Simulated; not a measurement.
**GaCO (sextet): correlated methods under varied settings**

What do other methods and options give for GaCO (sextet) at this geometry, and how long do they take?

Method: the settings change from run to run; program: unnamed code, Gaussian basis.

29 further runs of the same task are left out: 4 for a known fault of the program, 11 that didn't finish, 14 set aside as unsound or not needed.

### 1 What is computed

The geometry is a PBE0/def2-TZVP stationary point (not a proven minimum) of the parent state, kept for this charge and spin. No spin-orbit coupling is included. The filled d shell of Ga may be among the frozen orbitals whatever the setting's name suggests; the logs give the count.

3 atoms, charge 0, spin multiplicity 6.

Atoms are counted from 1 here; the program's logs count them from 0.

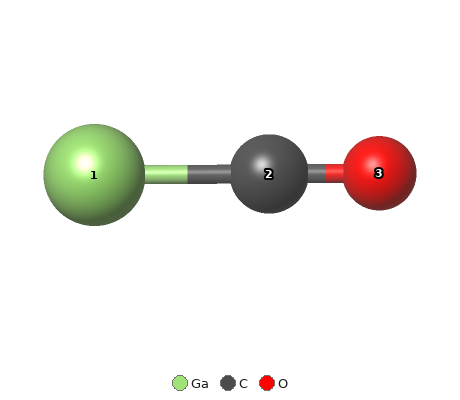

The geometry (gallium green, carbon dark grey, oxygen red); atoms are numbered from 1 in the order of the file.

Coordinates:

```xyz
3
CGaO
Ga    0.0000    0.0000    1.6132
C     0.0000    0.0000   -0.2262
O     0.0000    0.0000   -1.3870
```

### 2 CCSD(T)/cc-pVDZ

Contents of in.yaml:

```yaml
crystal:
  periodic: [false, false, false]
  atoms:
    - {symbol: Ga, position_ang: [0.000000, 0.000000, 1.613200]}
    - {symbol: C, position_ang: [0.000000, 0.000000, -0.226200]}
    - {symbol: O, position_ang: [0.000000, 0.000000, -1.387000]}
basis:
  gaussian: {orbitals: cc-pVDZ}
magnetization: {spin_polarized: true, initial_magnetization: 5}
hamiltonian: {xc: {name: B3LYP}}
correlation: {method: ccsd_t, electrons: valence}
```

The run is started by

```
> dft run in.yaml --threads 1 --pin off --events-out ev --progress --plain --max-ram 2393MiB
```

Output:

```text
Functional definition: B3LYP
  name "B3LYP"
  cite "Stephens, Devlin, Chabalowski & Frisch, J. Phys. Chem. 98, 11623 (1994) doi:10.1021/j100096a001"
  cite "Becke, Phys. Rev. A 38, 3098 (1988) doi:10.1103/PhysRevA.38.3098"
  cite "Lee, Yang & Parr, Phys. Rev. B 37, 785 (1988) doi:10.1103/PhysRevB.37.785"
  cite "Vosko, Wilk & Nusair, Can. J. Phys. 58, 1200 (1980) doi:10.1139/p80-159"
  parameter a0 = 0.2
  parameter ax = 0.72
  parameter ac = 0.81
  exchange = (1 - a0 - ax)*slater_x + ax*b88_x + a0*exact_x
  correlation = (1 - ac)*vwn_rpa_c + ac*lyp_c
586 factors; integrals over basis functions are off by at most 1.3e-3 eV
mean field evaluation 1: about -55448.1565 eV, gradient 1.9e1 eV
mean field evaluation 2: about -55448.2676 eV, gradient 1.8e1 eV
mean field evaluation 4: about -55450.1893 eV, gradient 2.6e0 eV
mean field evaluation 8: about -55450.2439 eV, gradient 4.2e-1 eV
mean field evaluation 16: about -55450.2445 eV, gradient 7.8e-4 eV
mean field evaluation 32: about -55450.1590 eV, gradient 3.4e-2 eV
mean field evaluation 64: about -55450.4961 eV, gradient 2.7e-1 eV
mean field -55450.49816832 eV, -2037.7682219882 hartree, gradient 1.1e-6 eV, S^2 8.757055; 9 other end points of the search recorded, 0 dependent functions left out
11 core orbitals not correlated: weight in the atoms' cores, before any rotation towards them, 1.000 or more for the frozen orbitals, at most 0.000 for the correlated occupied ones
reference -55391.80650551 eV, -2035.6113431626 hartree; 14, 9 occupied and 30, 35 virtual orbitals, 586 factors
second order -7.33231174 eV of doubles, -0.45522766 eV of singles
cycle   1  -7.93703488 eV  change   -1.6e-1 eV  update   7.1e-2
cycle   2  -8.14874141 eV  change   -2.1e-1 eV  update   2.4e-2
cycle   3  -8.20972089 eV  change   -6.1e-2 eV  update   1.4e-2
cycle   4  -8.21480502 eV  change   -5.1e-3 eV  update   7.2e-3
cycle   5  -8.21712128 eV  change   -2.3e-3 eV  update   4.7e-3
cycle   6  -8.21896430 eV  change   -1.8e-3 eV  update   2.7e-3
cycle   7  -8.21954354 eV  change   -5.8e-4 eV  update   1.6e-3
cycle   8  -8.22033856 eV  change   -8.0e-4 eV  update   9.4e-4
cycle   9  -8.22040535 eV  change   -6.7e-5 eV  update   4.6e-4
cycle  10  -8.22043446 eV  change   -2.9e-5 eV  update   2.1e-4
cycle  11  -8.22052231 eV  change   -8.8e-5 eV  update   8.8e-5
cycle  12  -8.22050394 eV  change    1.8e-5 eV  update   3.7e-5
cycle  13  -8.22051663 eV  change   -1.3e-5 eV  update   1.4e-5
perturbative correction -0.25280423 eV, -0.0092903842 hartree
Total energy: -55400.27982638 eV, -2035.9227319610 hartree
```

Wall time 10 s (1 thread of Arm Neoverse V2, shared host).

From the report: ⟨S²⟩ of the determinant 8.757 (pure sextet: 8.75); correlation -8.4733 eV; T1 0.016; largest double amplitude 0.05. The orbitals are Kohn-Sham ones, so correlation energy and T1 don't compare with those on Hartree-Fock orbitals.

### 3 MP2 on UHF/cc-pVDZ

in.yaml: that of step 2 with these lines changed.

```diff
@@ -9,3 +9,4 @@
 magnetization: {spin_polarized: true, initial_magnetization: 5}
-hamiltonian: {xc: {name: B3LYP}}
-correlation: {method: ccsd_t, electrons: valence}
+correlation: {method: mp2, electrons: outside_noble_gas}
+scf: {lower_state_search: off}
+output: {forces: true}
```

Same command.

Output:

```text
Functional definition: HF
  name "HF"
  cite "Fock, Z. Phys. 61, 126 (1930) doi:10.1007/BF01340294"
  parent pbe
  exchange = exact_x
  correlation = 0
these checks for a lower state are left out or cut short: starts, cluster_reference, orbital_swaps, neighbouring_geometries, increment
586 factors; integrals over basis functions are off by at most 1.3e-3 eV
mean field evaluation 1: about -55390.0288 eV, gradient 1.4e1 eV
mean field evaluation 2: about -55390.1498 eV, gradient 1.4e1 eV
mean field evaluation 4: about -55392.0910 eV, gradient 2.6e0 eV
mean field evaluation 8: about -55392.2048 eV, gradient 4.0e-1 eV
mean field evaluation 16: about -55392.2080 eV, gradient 2.8e-6 eV
mean field evaluation 32: about -55392.4339 eV, gradient 1.6e-6 eV
mean field -55392.43394553 eV, -2035.6344011579 hartree, gradient 1.6e-6 eV, S^2 8.773148; 1 other end points of the search recorded, 0 dependent functions left out
16 core orbitals not correlated, not the lowest: weight in the atoms' cores, before any rotation towards them, 0.990 or more for the frozen orbitals, at most 0.006 for the correlated occupied ones
reference -55392.43394553 eV, -2035.6344011579 hartree; 9, 4 occupied and 30, 35 virtual orbitals, 586 factors
second order -6.33788920 eV of doubles, -0.00000000 eV of singles
the calculation of the forces begins
Total energy: -55398.77183472 eV, -2035.8673142899 hartree
Atom 0 at     0.000000     0.000000     1.613200 Å, force     0.000000     0.000000     2.537325 eV/Å
Atom 1 at     0.000000     0.000000    -0.226200 Å, force     0.000000     0.000000    16.046749 eV/Å
Atom 2 at     0.000000     0.000000    -1.387000 Å, force    -0.000000    -0.000000   -18.584074 eV/Å
Dipole moment:     0.000000    -0.000000    -0.318390 e Å
Checks for a lower state left out: starts, cluster_reference, orbital_swaps, neighbouring_geometries, increment
```

It took 1.9 s on 1 thread of Arm Neoverse V2, shared host.

From the report: ⟨S²⟩ of the determinant 8.773 (pure sextet: 8.75).

### 4 MP2 on ROHF/cc-pVDZ

Contents of in.yaml:

```yaml
crystal:
  periodic: [false, false, false]
  atoms:
    - {symbol: Ga, position_ang: [0.000000, 0.000000, 1.613200]}
    - {symbol: C, position_ang: [0.000000, 0.000000, -0.226200]}
    - {symbol: O, position_ang: [0.000000, 0.000000, -1.387000]}
basis:
  gaussian: {orbitals: cc-pVDZ, fitting: {mean_field: def2-universal-jkfit}}
magnetization: {spin_polarized: false, initial_magnetization: 5}
correlation: {method: mp2, electrons: valence}
```

Launched as before.

Output:

```text
Functional definition: HF
  name "HF"
  cite "Fock, Z. Phys. 61, 126 (1930) doi:10.1007/BF01340294"
  parent pbe
  exchange = exact_x
  correlation = 0
418 factors; integrals over basis functions are off by at most 8.9e-2 eV
mean field evaluation 1: about -55390.3142 eV, gradient 1.5e1 eV
mean field evaluation 2: about -55391.5992 eV, gradient 8.2e0 eV
mean field evaluation 4: about -55391.8479 eV, gradient 7.4e-1 eV
mean field evaluation 8: about -55391.8926 eV, gradient 3.9e-1 eV
mean field evaluation 16: about -55390.3142 eV, gradient 1.5e1 eV
mean field evaluation 32: about -55390.9730 eV, gradient 9.4e0 eV
mean field evaluation 64: about -55389.3179 eV, gradient 2.5e0 eV
mean field evaluation 96: about -55391.9751 eV, gradient 4.9e-1 eV
mean field -55392.11160074 eV, -2035.6225552056 hartree, gradient 1.8e-6 eV, S^2 8.750000; 12 other end points of the search recorded, 0 dependent functions left out
mean field evaluation 128: about -55392.3760 eV, gradient 1.1e0 eV
11 core orbitals not correlated: weight in the atoms' cores, before any rotation towards them, 1.000 or more for the frozen orbitals, at most 0.000 for the correlated occupied ones
reference -55392.11160074 eV, -2035.6225552056 hartree; 14, 9 occupied and 30, 35 virtual orbitals, 418 factors
second order -6.97482893 eV of doubles, -0.19956773 eV of singles
Total energy: -55399.28599740 eV, -2035.8862094198 hartree
```

It took 5.5 s on 1 thread of Arm Neoverse V2, shared host.

### 5 NEVPT4(SD)(9,8)/STO-3G

in.yaml: that of step 4 with these lines changed.

```diff
@@ -7,4 +7,4 @@
 basis:
-  gaussian: {orbitals: cc-pVDZ, fitting: {mean_field: def2-universal-jkfit}}
+  gaussian: {orbitals: STO-3G}
 magnetization: {spin_polarized: false, initial_magnetization: 5}
-correlation: {method: mp2, electrons: valence}
+correlation: {method: fic_nevpt4_sd, electrons: outside_noble_gas, active_space: {window: {electrons: 9, orbitals: 8}}}
```

The command is unchanged.

Output:

```text
Functional definition: HF
  name "HF"
  cite "Fock, Z. Phys. 61, 126 (1930) doi:10.1007/BF01340294"
  parent pbe
  exchange = exact_x
  correlation = 0
317 factors; integrals over basis functions are off by at most 3.0e-5 eV
mean field evaluation 1: about -54731.9057 eV, gradient 5.1e1 eV
mean field evaluation 2: about -54731.9879 eV, gradient 5.1e1 eV
mean field evaluation 4: about -54744.7386 eV, gradient 2.9e1 eV
mean field evaluation 8: about -54750.5710 eV, gradient 2.7e0 eV
mean field evaluation 16: about -54750.6336 eV, gradient 8.3e-2 eV
mean field evaluation 32: about -54731.9058 eV, gradient 5.1e1 eV
mean field evaluation 64: about -54750.9117 eV, gradient 8.3e-1 eV
mean field evaluation 96: about -54750.9106 eV, gradient 7.6e-1 eV
mean field evaluation 128: about -54750.7516 eV, gradient 7.3e-2 eV
mean field evaluation 160: about -54750.9161 eV, gradient 2.8e-3 eV
mean field evaluation 192: about -54750.7516 eV, gradient 7.3e-2 eV
mean field evaluation 224: about -54750.9106 eV, gradient 7.6e-1 eV
mean field evaluation 256: about -54682.1210 eV, gradient 7.7e1 eV
mean field evaluation 288: about -54750.7733 eV, gradient 3.9e-1 eV
mean field evaluation 320: about -54750.7467 eV, gradient 3.0e-6 eV
mean field -54750.91608908 eV, -2012.0590547700 hartree, gradient 4.0e-6 eV, S^2 8.750000; 26 other end points of the search recorded, 0 dependent functions left out
reference -54750.91608908 eV, -2012.0590547700 hartree; 25, 20 occupied and 3, 8 virtual orbitals, 317 factors
state -54752.62320652 eV, -2012.1217901787 hartree
state -54752.62320652 eV, -2012.1217901787 hartree; corrected -54754.41161044 eV, -2012.1875128106 hartree
Total energy: -54754.41161044 eV, -2012.1875128106 hartree
```

It took 5.5 s on 1 thread of Arm Neoverse V2, shared host.

From the report: 60 determinants; active occupations 1.97, 1.92, 1.03, 1.00, 1.00, 1.00, 1.00, 0.08.

### 6 BCCD on ROHF/6-31G

Contents of in.yaml:

```yaml
crystal:
  periodic: [false, false, false]
  atoms:
    - {symbol: Ga, position_ang: [0.000000, 0.000000, 1.613200]}
    - {symbol: C, position_ang: [0.000000, 0.000000, -0.226200]}
    - {symbol: O, position_ang: [0.000000, 0.000000, -1.387000]}
basis:
  gaussian: {orbitals: 6-31G}
magnetization: {spin_polarized: false, initial_magnetization: 5}
correlation: {method: bccd, electrons: outside_noble_gas}
scf: {lower_state_search: off}
output: {forces: true}
```

The command is unchanged.

Output:

```text
Functional definition: HF
  name "HF"
  cite "Fock, Z. Phys. 61, 126 (1930) doi:10.1007/BF01340294"
  parent pbe
  exchange = exact_x
  correlation = 0
these checks for a lower state are left out or cut short: starts, cluster_reference, orbital_swaps, neighbouring_geometries, increment
457 factors; integrals over basis functions are off by at most 3.5e-4 eV
mean field evaluation 1: about -55380.5711 eV, gradient 1.5e1 eV
mean field evaluation 2: about -55380.6750 eV, gradient 1.5e1 eV
mean field evaluation 4: about -55382.3948 eV, gradient 1.8e0 eV
mean field evaluation 8: about -55382.4455 eV, gradient 2.7e-1 eV
mean field evaluation 16: about -55382.4462 eV, gradient 5.5e-3 eV
mean field evaluation 32: about -55382.6865 eV, gradient 1.3e-1 eV
mean field -55382.68682391 eV, -2035.2762010454 hartree, gradient 1.8e-6 eV, S^2 8.750000; 0 other end points of the search recorded, 0 dependent functions left out
16 core orbitals not correlated, not the lowest: weight in the atoms' cores, before any rotation towards them, 0.981 or more for the frozen orbitals, at most 0.010 for the correlated occupied ones
reference -55382.68682391 eV, -2035.2762010454 hartree; 9, 4 occupied and 22, 27 virtual orbitals, 457 factors
second order -3.72510414 eV of doubles, -0.10438567 eV of singles
cycle   1  -4.19230751 eV  change   -3.6e-1 eV  update   7.1e-2
cycle   2  -4.37048536 eV  change   -1.8e-1 eV  update   3.0e-2
cycle   3  -4.42640398 eV  change   -5.6e-2 eV  update   1.8e-2
cycle   4  -4.42598372 eV  change    4.2e-4 eV  update   8.9e-3
cycle   5  -4.43049551 eV  change   -4.5e-3 eV  update   6.1e-3
cycle   6  -4.43644981 eV  change   -6.0e-3 eV  update   4.8e-3
cycle   7  -4.44055400 eV  change   -4.1e-3 eV  update   3.3e-3
cycle   8  -4.44323165 eV  change   -2.7e-3 eV  update   2.0e-3
cycle   9  -4.44417669 eV  change   -9.5e-4 eV  update   1.3e-3
cycle  10  -4.44400265 eV  change    1.7e-4 eV  update   6.7e-4
cycle  11  -4.44408620 eV  change   -8.4e-5 eV  update   3.0e-4
cycle  12  -4.44405986 eV  change    2.6e-5 eV  update   1.1e-4
cycle  13  -4.44409748 eV  change   -3.8e-5 eV  update   4.7e-5
cycle  14  -4.44409762 eV  change   -1.4e-7 eV  update   2.4e-5
cycle  15  -4.44409627 eV  change    1.3e-6 eV  update   1.2e-5
cycle  16  -4.44409643 eV  change   -1.6e-7 eV  update   4.6e-6
cycle  17  -4.44409718 eV  change   -7.5e-7 eV  update   2.3e-6
cycle  18  -4.44409733 eV  change   -1.5e-7 eV  update   1.2e-6
cycle  19  -4.44409684 eV  change    4.9e-7 eV  update   8.0e-7
cycle  20  -4.44409608 eV  change    7.6e-7 eV  update   5.1e-7
cycle  21  -4.44409573 eV  change    3.5e-7 eV  update   3.1e-7
cycle  22  -4.44409543 eV  change    2.9e-7 eV  update   2.2e-7
the calculation of the forces begins
Total energy: -55387.13091934 eV, -2035.4395185402 hartree
Atom 0 at     0.000000     0.000000     1.613200 Å, force    -0.000000     0.000000     2.558434 eV/Å
Atom 1 at     0.000000     0.000000    -0.226200 Å, force     0.000000     0.000000    18.676635 eV/Å
Atom 2 at     0.000000     0.000000    -1.387000 Å, force    -0.000000     0.000000   -21.235069 eV/Å
Dipole moment:     0.000000    -0.000000    -0.193106 e Å
Checks for a lower state left out: starts, cluster_reference, orbital_swaps, neighbouring_geometries, increment
```

Wall time 3.2 s (1 thread of Arm Neoverse V2, shared host).

From the report: correlation -4.4441 eV; largest double amplitude 0.09.

### 7 CCSD on ROHF/6-31G

Contents of in.yaml:

```yaml
crystal:
  periodic: [false, false, false]
  atoms:
    - {symbol: Ga, position_ang: [0.000000, 0.000000, 1.613200]}
    - {symbol: C, position_ang: [0.000000, 0.000000, -0.226200]}
    - {symbol: O, position_ang: [0.000000, 0.000000, -1.387000]}
basis:
  gaussian: {orbitals: 6-31G, fitting: {mean_field: def2-universal-jkfit}}
magnetization: {spin_polarized: false, initial_magnetization: 5}
correlation: {method: ccsd, electrons: outside_noble_gas}
```

The command is unchanged.

Output:

```text
Functional definition: HF
  name "HF"
  cite "Fock, Z. Phys. 61, 126 (1930) doi:10.1007/BF01340294"
  parent pbe
  exchange = exact_x
  correlation = 0
418 factors; integrals over basis functions are off by at most 3.3e-3 eV
mean field evaluation 1: about -55380.6803 eV, gradient 1.5e1 eV
mean field evaluation 2: about -55382.1366 eV, gradient 9.0e0 eV
mean field evaluation 4: about -55382.4354 eV, gradient 8.2e-1 eV
mean field evaluation 8: about -55382.4780 eV, gradient 3.5e-1 eV
mean field evaluation 16: about -55382.4229 eV, gradient 1.7e0 eV
mean field evaluation 32: about -55382.4398 eV, gradient 6.5e-4 eV
mean field evaluation 64: about -55382.4395 eV, gradient 1.5e-1 eV
mean field evaluation 96: about -55382.4496 eV, gradient 1.8e0 eV
mean field evaluation 128: about -55382.3101 eV, gradient 9.4e0 eV
mean field evaluation 160: about -55379.4776 eV, gradient 1.1e0 eV
mean field evaluation 192: about -55377.9847 eV, gradient 2.7e-1 eV
mean field evaluation 224: about -55379.6302 eV, gradient 4.4e-3 eV
mean field evaluation 256: about -55379.2198 eV, gradient 1.0e0 eV
mean field evaluation 288: about -55382.4392 eV, gradient 2.6e-1 eV
mean field evaluation 320: about -55379.6302 eV, gradient 2.5e-3 eV
mean field evaluation 352: about -55379.0847 eV, gradient 1.0e0 eV
mean field evaluation 384: about -55382.6805 eV, gradient 1.8e-2 eV
mean field evaluation 416: about -55377.8288 eV, gradient 5.3e0 eV
mean field evaluation 448: about -55379.6302 eV, gradient 2.6e-3 eV
mean field evaluation 480: about -55378.5770 eV, gradient 7.3e0 eV
mean field evaluation 512: about -55382.6798 eV, gradient 2.3e-1 eV
mean field evaluation 544: about -55379.6287 eV, gradient 1.8e-1 eV
mean field evaluation 576: about -55377.9850 eV, gradient 1.3e-2 eV
mean field evaluation 608: about -55378.1844 eV, gradient 1.3e1 eV
mean field -55382.68047536 eV, -2035.2759677405 hartree, gradient 1.6e-6 eV, S^2 8.750000; 15 other end points of the search recorded, 0 dependent functions left out
mean field evaluation 640: about -55382.7138 eV, gradient 2.7e-1 eV
determinant -55382.68047536 eV, -2035.2759677405 hartree, with singles and doubles -55387.10490176 eV, -2035.4385624117 hartree
determinant -55382.43979570 eV, -2035.2671229261 hartree, with singles and doubles -55386.80151516 eV, -2035.4274131596 hartree
determinant -55379.95484795 eV, -2035.1758027806 hartree, with singles and doubles -55385.24416950 eV, -2035.3701817622 hartree
determinant -55379.63021072 eV, -2035.1638725824 hartree, with singles and doubles -55384.52127478 eV, -2035.3436158715 hartree
determinant -55379.50235157 eV, -2035.1591738453 hartree, with singles and doubles -55385.27807498 eV, -2035.3714277657 hartree
determinant -55382.68047536 eV, -2035.2759677405 hartree, with singles and doubles -55387.13790631 eV, -2035.4397753064 hartree
determinant -55382.43979570 eV, -2035.2671229261 hartree, with singles and doubles -55386.82310428 eV, -2035.4282065453 hartree
16 core orbitals not correlated, not the lowest: weight in the atoms' cores, before any rotation towards them, 0.981 or more for the frozen orbitals, at most 0.010 for the correlated occupied ones
reference -55382.68047536 eV, -2035.2759677405 hartree; 9, 4 occupied and 22, 27 virtual orbitals, 418 factors
second order -3.72524403 eV of doubles, -0.10439277 eV of singles
cycle   1  -4.45742966 eV  change    1.3e-6 eV  update   3.7e-6
Total energy: -55387.13790503 eV, -2035.4397752592 hartree
```

Run time: 8 s. Hardware: 1 thread of Arm Neoverse V2, shared host.

From the report: correlation -4.4574 eV; T1 0.025; largest double amplitude 0.09.

[end of part 1 of 2]
